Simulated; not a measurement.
# Atomic motion in the optical modes of Ir₂P

Ir₂P in the cubic space group Fm3̄m. The arrows show how the atoms move in two of the vibrations at the zone centre; half a period later all arrows turn round. Modes computed with PBEsol by linear response (a plane-wave cutoff of 420 eV and 16 × 16 × 16 k-points), at the computed lattice constants.

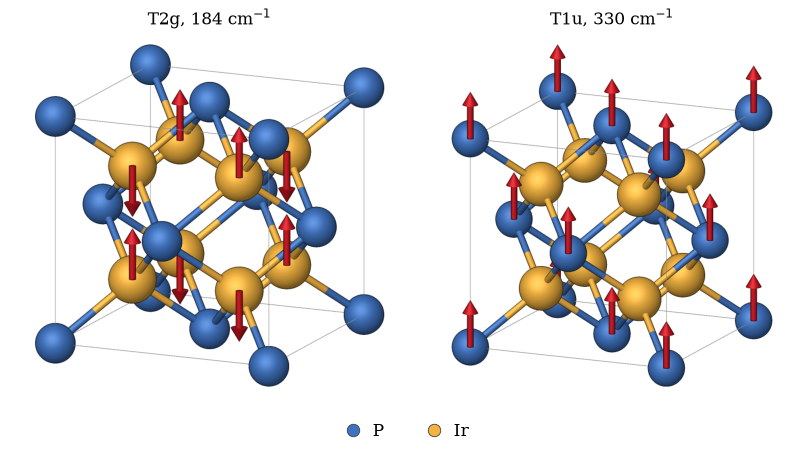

The T2g mode at 184 cm⁻¹ is threefold, so the motion can also point elsewhere; in it the P atom stays at rest and the Ir atoms move. The T1u mode at 330 cm⁻¹ is threefold, so the motion can also point elsewhere; in it P has 93 % of the kinetic energy.

Away from the zone centre this structure has imaginary frequencies with PBEsol, so it isn't stable at this level.

Run time: 25 s on 4 threads of Arm Neoverse V2, shared host (DFPT phonons, PBEsol, PIr2, 3 atoms, k-mesh 16×16×16, cutoff 420 eV).
